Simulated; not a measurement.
## Charge state +1 of Hf_Al in AlN (F-43m)

Aim: the structure, spin and electronic states of Hf_Al in AlN (F-43m) with charge +1. The model is a cell of 54 host atoms with 1 Al taken out and 1 Hf put in.

Method: plane-wave PAW DFT, r2SCAN and PBEsol; relaxation and single points of a defect supercell at fixed charge in a uniform background.

### Step 1. The starting structure

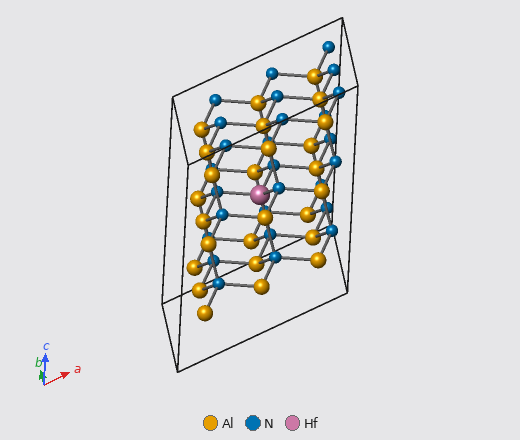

The cell as given, slightly off an axis (aluminium orange, nitrogen blue, hafnium pink).

The cell holds 54 atoms: 26 Al, 27 N and 1 Hf. Its edges and angles: a = 9.270 Å, b = 9.270 Å, c = 9.270 Å, α = 60.0°, β = 60.0°, γ = 60.0°. It derives from AlN (space group F-43m). Nearest the centre at fractional (0.333, 0.667, 0.667): Hf35 at 0.00 Å, N30 at 1.89 Å, N34 at 1.89 Å, N18 at 1.89 Å, N36 at 1.89 Å, Al25 at 3.09 Å, Al17 at 3.09 Å, Al5 at 3.09 Å. The cell carries charge +1.

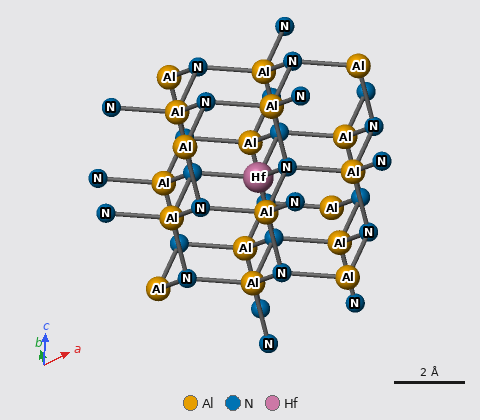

The atoms within 5 Å of the centre.

Coordinates:

```xyz
54
Lattice="0.0000 6.5546 6.5546 6.5546 0.0000 6.5546 6.5546 6.5546 0.0000" Properties=species:S:1:pos:R:3 pbc="T T T"
Al    0.0000    0.0000    0.0000
N     1.0924    1.0924    1.0924
Al    2.1849    2.1849    0.0000
N     3.2773    3.2773    1.0924
Al    4.3698    4.3698    0.0000
N     5.4622    5.4622    1.0924
Al    2.1849    0.0000    2.1849
N     3.2773    1.0924    3.2773
Al    4.3698    2.1849    2.1849
N     5.4622    3.2773    3.2773
Al    6.5546    4.3698    2.1849
N     7.6471    5.4622    3.2773
Al    4.3698    0.0000    4.3698
N     5.4622    1.0924    5.4622
Al    6.5546    2.1849    4.3698
N     7.6471    3.2773    5.4622
Al    8.7395    4.3698    4.3698
N     9.8320    5.4622    5.4622
Al    0.0000    2.1849    2.1849
N     1.0924    3.2773    3.2773
Al    2.1849    4.3698    2.1849
N     3.2773    5.4622    3.2773
Al    4.3698    6.5546    2.1849
N     5.4622    7.6471    3.2773
Al    2.1849    2.1849    4.3698
N     3.2773    3.2773    5.4622
Al    4.3698    4.3698    4.3698
N     5.4622    5.4622    5.4622
Al    6.5546    6.5546    4.3698
N     7.6471    7.6471    5.4622
Al    4.3698    2.1849    6.5546
N     5.4622    3.2773    7.6471
Al    6.5546    4.3698    6.5546
N     7.6471    5.4622    7.6471
Hf    8.7395    6.5546    6.5546
N     9.8320    7.6471    7.6471
Al    0.0000    4.3698    4.3698
N     1.0924    5.4622    5.4622
Al    2.1849    6.5546    4.3698
N     3.2773    7.6471    5.4622
Al    4.3698    8.7395    4.3698
N     5.4622    9.8320    5.4622
Al    2.1849    4.3698    6.5546
N     3.2773    5.4622    7.6471
Al    4.3698    6.5546    6.5546
N     5.4622    7.6471    7.6471
Al    6.5546    8.7395    6.5546
N     7.6471    9.8320    7.6471
Al    4.3698    4.3698    8.7395
N     5.4622    5.4622    9.8320
Al    6.5546    6.5546    8.7395
N     7.6471    7.6471    9.8320
Al    8.7395    8.7395    8.7395
N     9.8320    9.8320    9.8320
```

Known beforehand: the electronic dielectric constant, 4.64, and the static one, 8.52, computed on the host (DFPT, PBEsol, on the r2SCAN cell), and a cell off the functional's own equilibrium shifts the ionic part.

The cell's shortest repeat is 9.3 Å.

### Step 2. Relaxation, r2SCAN

Random displacements of about 0.05 Å break the site symmetry at the start, so that the relaxation can reach a distorted minimum if there is one. Forces are taken at one point at (¼, ¼, ¼). The cell holds 1 electron fewer than the neutral one, with a uniform background that keeps it neutral on the whole.

qp1.relax/input.yaml reads:

```yaml
crystal:
  lattice:
    - [0.0, 6.55463774, 6.55463774]
    - [6.55463774, 0.0, 6.55463774]
    - [6.55463774, 6.55463774, 0.0]
  atoms:
    - { symbol: Al, position: [0.0, 0.0, 0.0] }
    - { symbol: "N", position: [0.08333333, 0.08333333, 0.08333333] }
    - { symbol: Al, position: [0.0, 0.0, 0.33333333] }
    - { symbol: "N", position: [0.08333333, 0.08333333, 0.41666667] }
    - { symbol: Al, position: [0.0, 0.0, 0.66666667] }
    - { symbol: "N", position: [0.08333333, 0.08333333, 0.75] }
    - { symbol: Al, position: [0.0, 0.33333333, 0.0] }
    - { symbol: "N", position: [0.08333333, 0.41666667, 0.08333333] }
    - { symbol: Al, position: [0.0, 0.33333333, 0.33333333] }
    - { symbol: "N", position: [0.08333333, 0.41666667, 0.41666667] }
    - { symbol: Al, position: [0.0, 0.33333333, 0.66666667] }
    - { symbol: "N", position: [0.08333333, 0.41666667, 0.75] }
    - { symbol: Al, position: [0.0, 0.66666667, 0.0] }
    - { symbol: "N", position: [0.08333333, 0.75, 0.08333333] }
    - { symbol: Al, position: [0.0, 0.66666667, 0.33333333] }
    - { symbol: "N", position: [0.08333333, 0.75, 0.41666667] }
    - { symbol: Al, position: [0.0, 0.66666667, 0.66666667] }
    - { symbol: "N", position: [0.08333333, 0.75, 0.75] }
    - { symbol: Al, position: [0.33333333, 0.0, 0.0] }
    - { symbol: "N", position: [0.41666667, 0.08333333, 0.08333333] }
    - { symbol: Al, position: [0.33333333, 0.0, 0.33333333] }
    - { symbol: "N", position: [0.41666667, 0.08333333, 0.41666667] }
    - { symbol: Al, position: [0.33333333, 0.0, 0.66666667] }
    - { symbol: "N", position: [0.41666667, 0.08333333, 0.75] }
    - { symbol: Al, position: [0.33333333, 0.33333333, 0.0] }
    - { symbol: "N", position: [0.41666667, 0.41666667, 0.08333333] }
    - { symbol: Al, position: [0.33333333, 0.33333333, 0.33333333] }
    - { symbol: "N", position: [0.41666667, 0.41666667, 0.41666667] }
    - { symbol: Al, position: [0.33333333, 0.33333333, 0.66666667] }
    - { symbol: "N", position: [0.41666667, 0.41666667, 0.75] }
    - { symbol: Al, position: [0.33333333, 0.66666667, 0.0] }
    - { symbol: "N", position: [0.41666667, 0.75, 0.08333333] }
    - { symbol: Al, position: [0.33333333, 0.66666667, 0.33333333] }
    - { symbol: "N", position: [0.41666667, 0.75, 0.41666667] }
    - { symbol: Hf, position: [0.33333333, 0.66666667, 0.66666667] }
    - { symbol: "N", position: [0.41666667, 0.75, 0.75] }
    - { symbol: Al, position: [0.66666667, 0.0, 0.0] }
    - { symbol: "N", position: [0.75, 0.08333333, 0.08333333] }
    - { symbol: Al, position: [0.66666667, 0.0, 0.33333333] }
    - { symbol: "N", position: [0.75, 0.08333333, 0.41666667] }
    - { symbol: Al, position: [0.66666667, 0.0, 0.66666667] }
    - { symbol: "N", position: [0.75, 0.08333333, 0.75] }
    - { symbol: Al, position: [0.66666667, 0.33333333, 0.0] }
    - { symbol: "N", position: [0.75, 0.41666667, 0.08333333] }
    - { symbol: Al, position: [0.66666667, 0.33333333, 0.33333333] }
    - { symbol: "N", position: [0.75, 0.41666667, 0.41666667] }
    - { symbol: Al, position: [0.66666667, 0.33333333, 0.66666667] }
    - { symbol: "N", position: [0.75, 0.41666667, 0.75] }
    - { symbol: Al, position: [0.66666667, 0.66666667, 0.0] }
    - { symbol: "N", position: [0.75, 0.75, 0.08333333] }
    - { symbol: Al, position: [0.66666667, 0.66666667, 0.33333333] }
    - { symbol: "N", position: [0.75, 0.75, 0.41666667] }
    - { symbol: Al, position: [0.66666667, 0.66666667, 0.66666667] }
    - { symbol: "N", position: [0.75, 0.75, 0.75] }
  host:
    repeats: [3, 3, 3]
    atoms:
      - { symbol: Al, position: [0.0, 0.0, 0.0] }
      - { symbol: "N", position: [0.25, 0.25, 0.25] }
total_charge: 1
basis:
  ecutwfc: 500
  xc_grid: 2
hamiltonian:
  xc: r2scan
kpoints:
  mp_grid: { grid: [1, 1, 1], shift: [0.25, 0.25, 0.25] }
scf:
  occupations: { method: fixed }
  max_iter: 100
output:
  forces: true
  charged_corrections:
    epsilon: 4.64
    static_epsilon: 8.52
    defect_position: [0.333333, 0.666667, 0.666667]
relax:
  f_tol: 0.02
  max_steps: 80
  random_displacement: { amplitude: 0.05, seed: 5151 }
checkpoint:
  write: "../qp1.relax.run"
  compress: false
  write_wavefunctions: true
  write_every: 100000
```

Started as:

```console
> dft run input.yaml --threads 4 --pin off --max-ram 7536MiB --backend cpu --events-out ev --progress --plain --runs-dir out
```

Numbers of over 12 decimals in the logs are rounded to 6 here.

Output:

```text
[... repeated set-up lines and file paths are left out, and long positions are rounded to six places ...]
Engine: dft, aarch64-unknown-linux-gnu
Pseudopotentials: kind: paw
Pseudopotential: Al, paw, valence charge 3, recommended cutoff 500 eV (meta_gga), Al.paw
Pseudopotential: N, paw, valence charge 5, recommended cutoff 500 eV (meta_gga), N.paw
Pseudopotential: Hf, paw, valence charge 26, recommended cutoff 500 eV (meta_gga), Hf.paw
Functional definition: r2SCAN
  parameter k0 = 0.174
  parameter k1 = 0.065
  parameter a1 = 4.9479
  exchange = r2scan_x(k0 = k0, k1 = k1, a1 = a1)
  correlation = r2scan_c
Crystal: 54 atoms, lattice volume = 563.217 Å³
Basis set: ecut = 500 eV, 14331 PW (Γ), exchange–correlation on 144×144×144 points (8 copies of the dense FFT grid, shifted against one another)
Bands: 173, of which v1, the nominal top of the filled ones, is band 119 counted from 1 (118 counted from 0)
Symmetry: 1 space group operations
k-points: 1
Non-local potential: Al, projectors of the file, l = 0: 2, l = 1: 2, l = 2: 1
Non-local potential: N, projectors of the file, l = 0: 2, l = 1: 2, l = 2: 1
Non-local potential: Hf, projectors of the file, l = 0: 3, l = 1: 2, l = 2: 2, l = 3: 3
PAW form: soft (Blöchl's): semilocal exchange-correlation on the pseudo side does not see the compensation charge
PAW frozen core: Al, regenerated for the run's functional (the file was generated under x = pbe(κ = 0.804, μ = 0.219515), c = pbe(β = 0.066725))
PAW frozen core: N, regenerated for the run's functional (the file was generated under x = pbe(κ = 0.804, μ = 0.219515), c = pbe(β = 0.066725))
PAW frozen core: Hf, regenerated for the run's functional (the file was generated under x = pbe(κ = 0.804, μ = 0.219515), c = pbe(β = 0.066725))
PAW one-centre angular grid: Al, 302 points (default); XC on 160 Gauss nodes
PAW one-centre angular grid: N, 302 points (default); XC on 160 Gauss nodes
PAW one-centre angular grid: Hf, 974 points (default); XC on 160 Gauss nodes
Initial density: superposition of atomic densities (neutral atoms scaled as one to the charged cell's electrons: chi_scale 0, normalization atom), corrected by the library's trained network
Initial wavefunctions: pseudopotential atomic-orbital guess
Functional: x = r2scan, c = r2scan; τ floored in thin density (d = 2e-4 eV/Å³)
SCF iter   1: F=—  HF=-40263.373763 eV  |F-HF|=—  |Δ(HF+E_count)|=         —  Δρ=1.52e-2  dr2=1.68e0  dr2_τ=4.86e0  ethr=1.77e-3  ⟨swp⟩=5.0  Hψ=597  notcnv=0  defer=52
preconditioner: auto → Resta (q_TF=auto, 2.363 Å⁻¹)  ε∞=3.7  [insulator: Δε(μ)=4.428 eV  Ē_g=14.418 eV  n_scr=136 (ndim 8)  ℏωp=23.7 eV  f_vac=0.000  ε∞_Penn≈3.7]
SCF iter   2: F=—  HF=-40265.053637 eV  |F-HF|=—  |Δ(HF+E_count)|=    1.68e0  Δρ=6.74e-3  dr2=2.37e-1  dr2_τ=2.43e-2  ethr=7.06e-4  ⟨swp⟩=2.0  Hψ=304  notcnv=0  defer=51
SCF iter   3: F=—  HF=-40265.037667 eV  |F-HF|=—  |Δ(HF+E_count)|=   1.60e-2  Δρ=3.34e-3  dr2=4.26e-2  dr2_τ=3.66e-3  ethr=9.97e-5  ⟨swp⟩=2.0  Hψ=218  notcnv=0  defer=52
SCF iter   4: F=—  HF=-40265.026847 eV  |F-HF|=—  |Δ(HF+E_count)|=   1.08e-2  Δρ=1.35e-3  dr2=6.72e-3  dr2_τ=9.89e-4  ethr=1.79e-5  ⟨swp⟩=3.0  Hψ=251  notcnv=0  defer=52
SCF iter   5: F=—  HF=-40265.027219 eV  |F-HF|=—  |Δ(HF+E_count)|=   3.73e-4  Δρ=3.70e-4  dr2=5.20e-4  dr2_τ=5.29e-5  ethr=2.83e-6  ⟨swp⟩=2.0  Hψ=294  notcnv=0  defer=52
SCF iter   6: F=—  HF=-40265.027323 eV  |F-HF|=—  |Δ(HF+E_count)|=   1.04e-4  Δρ=1.01e-4  dr2=5.22e-5  dr2_τ=1.17e-5  ethr=2.19e-7  ⟨swp⟩=2.0  Hψ=249  notcnv=0  defer=52
SCF iter   7: F=-40265.027317 eV  HF=-40265.027314 eV  |F-HF|=2.22e-6  |Δ(HF+E_count)|=   8.62e-6  Δρ=2.69e-5  dr2=2.99e-6  dr2_τ=4.81e-7  ethr=4.20e-9  ⟨swp⟩=4.0  Hψ=528  notcnv=0
SCF 1 converged in 7 iterations: F = -40265.027317 eV  dr2 = 2.99e-6
  greatest PAW one-centre occupation: 0.998 electrons in one spin orbital (limit 2), on the Hf atom at site 34 (counted from 0), in its partial waves of l = 3
relax step   1: F+E_penalty+E_count = -40265.02731658 eV  Δ(F+E_penalty+E_count) = +0.000e0 eV  max|allowed force component| = 2.376e0 eV/Å  Δτ_max = 0.0000 Å  (7 SCF iters, dr2 threshold 1.00e-5 eV, accepted)
[... the SCF cycles and remarks between the steps are left out from here to the last step ...]
relax step   2: F+E_penalty+E_count = -40266.97720520 eV  Δ(F+E_penalty+E_count) = -1.950e0 eV  max|allowed force component| = 9.384e-1 eV/Å  Δτ_max = 0.1170 Å  (6 SCF iters, dr2 threshold 1.00e-4 eV, accepted)
relax step   3: F+E_penalty+E_count = -40267.10174659 eV  Δ(F+E_penalty+E_count) = -1.245e-1 eV  max|allowed force component| = 1.869e0 eV/Å  Δτ_max = 0.2000 Å  (6 SCF iters, dr2 threshold 5.50e-5 eV, accepted)
relax step   4: F+E_penalty+E_count = -40267.38607553 eV  Δ(F+E_penalty+E_count) = -2.843e-1 eV  max|allowed force component| = 1.393e-1 eV/Å  Δτ_max = 0.1971 Å  (7 SCF iters, dr2 threshold 1.00e-4 eV, accepted)
relax step   5: F+E_penalty+E_count = -40267.38977301 eV  Δ(F+E_penalty+E_count) = -3.697e-3 eV  max|allowed force component| = 4.066e-2 eV/Å  Δτ_max = 0.0063 Å  (5 SCF iters, dr2 threshold 1.21e-6 eV, accepted)
SCF iter   1: F=—  HF=-40267.390343 eV  |F-HF|=—  |Δ(HF+E_count)|=         —  Δρ=1.65e-4  dr2=1.62e-4  dr2_τ=5.72e-4  ethr=7.11e-7  ⟨swp⟩=4.0  Hψ=342  notcnv=0  defer=51
SCF iter   2: F=—  HF=-40267.390312 eV  |F-HF|=—  |Δ(HF+E_count)|=   3.10e-5  Δρ=8.96e-5  dr2=4.67e-5  dr2_τ=1.49e-6  ethr=6.83e-8  ⟨swp⟩=2.0  Hψ=283  notcnv=0  defer=45
SCF iter   3: F=—  HF=-40267.390036 eV  |F-HF|=—  |Δ(HF+E_count)|=   2.76e-4  Δρ=2.74e-5  dr2=3.63e-6  dr2_τ=8.69e-7  ethr=1.96e-8  ⟨swp⟩=2.0  Hψ=246  notcnv=0  defer=45
SCF iter   4: F=—  HF=-40267.390035 eV  |F-HF|=—  |Δ(HF+E_count)|=   3.87e-7  Δρ=9.46e-6  dr2=3.41e-7  dr2_τ=4.38e-8  ethr=1.53e-9  ⟨swp⟩=2.0  Hψ=247  notcnv=0  defer=45
SCF iter   5: F=-40267.390035 eV  HF=-40267.390035 eV  |F-HF|=5.63e-8  |Δ(HF+E_count)|=   3.34e-8  Δρ=4.13e-6  dr2=7.74e-8  dr2_τ=1.12e-8  ethr=4.20e-11  ⟨swp⟩=4.0  Hψ=517  notcnv=0
SCF 6 converged in 5 iterations: F = -40267.390035 eV  dr2 = 7.74e-8
relax step   6: F+E_penalty+E_count = -40267.39003542 eV  Δ(F+E_penalty+E_count) = -2.624e-4 eV  max|allowed force component| = 1.078e-2 eV/Å  Δτ_max = 0.0024 Å  (5 SCF iters, accepted)
NSCF: frozen V_eff on 1 k-points
the band table was solved once a step of the walk had ended and its energy, with any forces and stress, was formed, with the checks that follow a solve (971 applications of the Hamiltonian). They found nothing against the state; [...]
iter 1 solved again at ethr=3.26e-11 eV; its pass at ethr=3.10e-3 eV (dr2=7.75e-8 eV) is discarded
SCF iter   1: F=—  HF=-40267.390035 eV  |F-HF|=—  |Δ(HF+E_count)|=         —  Δρ=4.13e-6  dr2=7.74e-8  dr2_τ=1.12e-8  ethr=3.26e-11  ⟨swp⟩=1.0  Hψ=480  notcnv=0
SCF iter   2: F=-40267.390035 eV  HF=-40267.390035 eV  |F-HF|=1.95e-9  |Δ(HF+E_count)|=   4.69e-9  Δρ=2.22e-6  dr2=2.17e-8  dr2_τ=2.91e-9  ethr=3.25e-11  ⟨swp⟩=4.0  Hψ=457  notcnv=0
SCF 7 converged in 2 iterations: F = -40267.390035 eV  dr2 = 2.17e-8
NSCF: frozen V_eff on 1 k-points
the band table was solved once a step of the walk had ended and its energy, with any forces and stress, was formed, with the checks that follow a solve (671 applications of the Hamiltonian). They found nothing against the state; [...]
SCF converged after 2 iterations
Free energy (F): -40267.390035 eV
Harris-Foulkes:  -40267.390035 eV  (|F-HF|=1.95e-9)
Internal energy: -40267.390035 eV  (E = F + TS)
E sigma→0 (E₀):  -40267.390035 eV
Fermi energy:    7.272755 eV
--- Per-component energies (eV) ---
  E_band       = 168.436929
  E_kinetic    = 4741.022107
  E_local      = -15000.500850  (includes V_loc(G=0)·N_el)
  E_nonlocal   = 208.720844
  E_hartree    = 6361.541537
  E_xc         = -2910.290292
  E_vxc        = -3471.196052  (∫ρ·V_xc dr)
  E_paw        = -22749.233747  (= ΣΔE_a)
  E_vpaw       = 782.231172  (= ΣTr[D̂ρ^β])
  E_aug_tail   = 0.000453  (compensation charges beyond the density's cutoff)
  E_vtau       = 185.080630  (kinetic-family band-sum trace: ∫τ·v_τ [+ j·A + Jᵃ·Aᵃ] dr)
  E_ewald      = -10916.610557
  E_core_change = -2.039531  (= ΣΔE_core)
  E_smearing   = -0.000000  (= −TS)
  E_closure    = -0.000000  (closes the sum)
  E_deformation_potential = 17.838232  (in the stress; not in F)
  Σ components = -40267.390035   (vs F -40267.390035, Δ=0.00e0)
--- Forces (eV/Å), atoms counted from 1 ---
  atom   1  Al     0.00044510     0.00165131     0.00041241
  atom   2  N      0.00067084     0.00064661     0.00048311
  [... 14 atoms left out ...]
  atom  17  Al    -0.00013077     0.00034587    -0.00028516
  atom  18  N     -0.01001675     0.00630024     0.00499967
  [... 10 atoms left out ...]
  atom  29  Al    -0.00028575    -0.00098553    -0.00138322
  atom  30  N      0.00419334    -0.00565835     0.00199479
  [... 2 atoms left out ...]
  atom  33  Al     0.00023121     0.00009619    -0.00128472
  atom  34  N      0.00030854    -0.00016954    -0.00267349
  atom  35  Hf     0.00036330    -0.00314429    -0.00635025
  atom  36  N      0.00707505     0.00733370     0.00819478
  [... 14 atoms left out ...]
  atom  51  Al     0.00176874    -0.00043093    -0.00124915
  [... 1 atom left out ...]
  atom  53  Al     0.00204594    -0.00204129    -0.00325744
  [... 1 atom left out ...]
  max |Σ_I F_I| component: 4.65e-2 eV/Å
--- Charged-cell corrections in eV (Makov–Payne, q = +1.000 e, ε = 8.520) ---
  F (periodic)     = -40267.390035  (uncorrected; the corrections below are reported, never added to it)
  E_corr1          = +0.295549  (monopole, q²α_M/2εL)
  F Makov-Payne    = -40267.094486  (F + E_corr1; no measured alignment; for a localised charge, not one spread in a band: unchecked)
  no potential alignment in this run, which stands beside a crystal: run the host's input off dft write-host-input, and read the two finished runs by dft place-levels (neither reads a slab, a wire or a sheet, whose cell leaves a vacuum)
--- Band table (eV) ---
  k-point 0: bands = ["-54.1187", "-22.4475", "-22.4345", "-22.4341", [... 165 left out ...] "18.6310", "18.8356", "18.8356", "19.0045"]
--- Relaxed structure (6 steps of the walk, 6 accepted, 0 SCFs on fresh bases) ---
  F+E_penalty+E_count = -40267.39003542 eV   max|allowed force component| = 1.078e-2 eV/Å
  atoms:
    - { symbol: Al, position: [-0.000516, 0.000448, 0.000682] }
    - { symbol: N, position: [0.083696, 0.083529, 0.083763] }
    [... 14 atoms left out ...]
    - { symbol: Al, position: [-0.005298, 0.666291, 0.666512] }
    - { symbol: N, position: [0.067009, 0.755926, 0.756113] }
    [... 10 atoms left out ...]
    - { symbol: Al, position: [0.332966, 0.328043, 0.666495] }
    - { symbol: N, position: [0.422596, 0.400375, 0.756076] }
    [... 2 atoms left out ...]
    - { symbol: Al, position: [0.332959, 0.666274, 0.328253] }
    - { symbol: N, position: [0.422576, 0.755871, 0.400600] }
    - { symbol: Hf, position: [0.332558, 0.665892, 0.666088] }
    - { symbol: N, position: [0.421483, 0.754809, 0.755016] }
    [... 14 atoms left out ...]
    - { symbol: Al, position: [0.672724, 0.666155, 0.328833] }
    [... 1 atom left out ...]
    - { symbol: Al, position: [0.671872, 0.666028, 0.666255] }
    [... 1 atom left out ...]
```

It took 62 s on 4 threads of Arm Neoverse V1, shared host; peak memory 1.3 GiB; 3.9 min of CPU time.

Step by step:

| step | energy less that of the first step (eV) | largest force component (eV/Å) |
| --- | --- | --- |
| 1 | 0.0000 | 2.3760 |
| 2 | -1.9499 | 0.9384 |
| 3 | -2.0744 | 1.8688 |
| 4 | -2.3588 | 0.1393 |
| 5 | -2.3625 | 0.0407 |
| 6 | -2.3627 | 0.0108 |

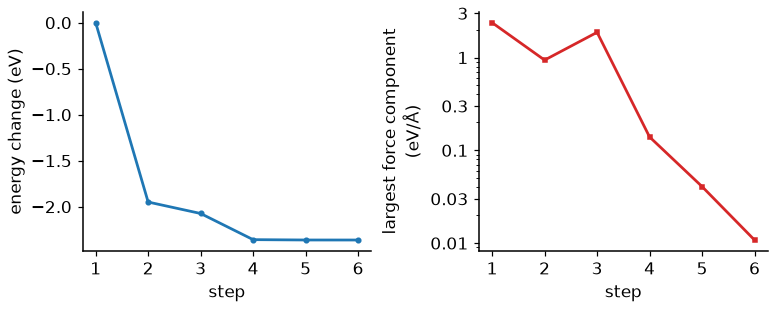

Energy and largest force along the relaxation.

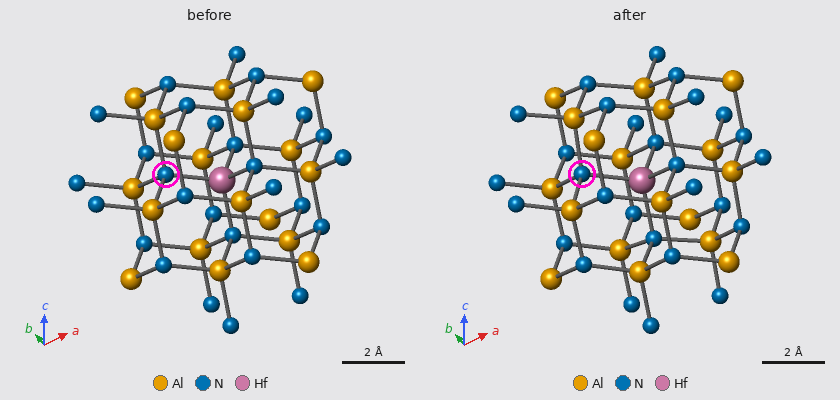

Before and after: the atoms that start within 5 Å of the centre. N18, which moves most, is ringed if it is among them.

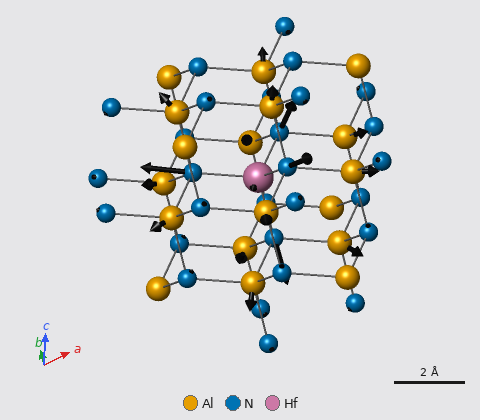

Displacements in the relaxation from the typed sites near the centre, exaggerated, the mean shift taken out; the longest in the cell stands for 0.12 Å.

The atoms that moved most (Å, from the sites as typed, ahead of the random displacement, the mean shift of all atoms taken out):

```csv
atom,dx,dy,dz,length
N18,0.077,-0.069,-0.069,0.124
N30,-0.069,0.076,-0.069,0.124
N34,-0.069,-0.069,0.076,0.124
N36,0.062,0.062,0.062,0.108
Al33,-0.038,-0.038,-0.006,0.054
Al17,-0.006,-0.038,-0.038,0.054
Al29,-0.038,-0.006,-0.038,0.054
Al51,-0.035,0.008,0.035,0.051
```

The largest force component ends at 0.0108 eV/Å, within the tolerance of 0.02 eV/Å. The energy fell by 2.36 eV, counted from the randomly displaced start.

Neighbours of Hf35 at the end:

```
atom  distance (Å)
 N34         2.010
 N30         2.010
 N18         2.010
 N36         2.019
Al29         3.128
Al33         3.128
Al17         3.128
Al21         3.140
Al25         3.140
Al13         3.140
 Al5         3.140
Al51         3.140
Al47         3.140
Al31         3.146
Al23         3.147
Al53         3.147
```

(Part 1 of 3 ends here.)

[Logs are printed without paths, hosts, clocks, repeated set-up lines and the standing remarks that a program may print on its own settings, such as how far it seeks lower states.]

[Hosts, paths, dates, database ids (printed as entryN), source tags and the programs' standing remarks are cut or masked in the printed files.]

[A defect's name tells the site on which it was built; relaxed atoms can leave that site.]

[For some hosts the program warned that the k-mesh of the response run may be too coarse for force constants and the static dielectric constant; such warnings are not shown here.]
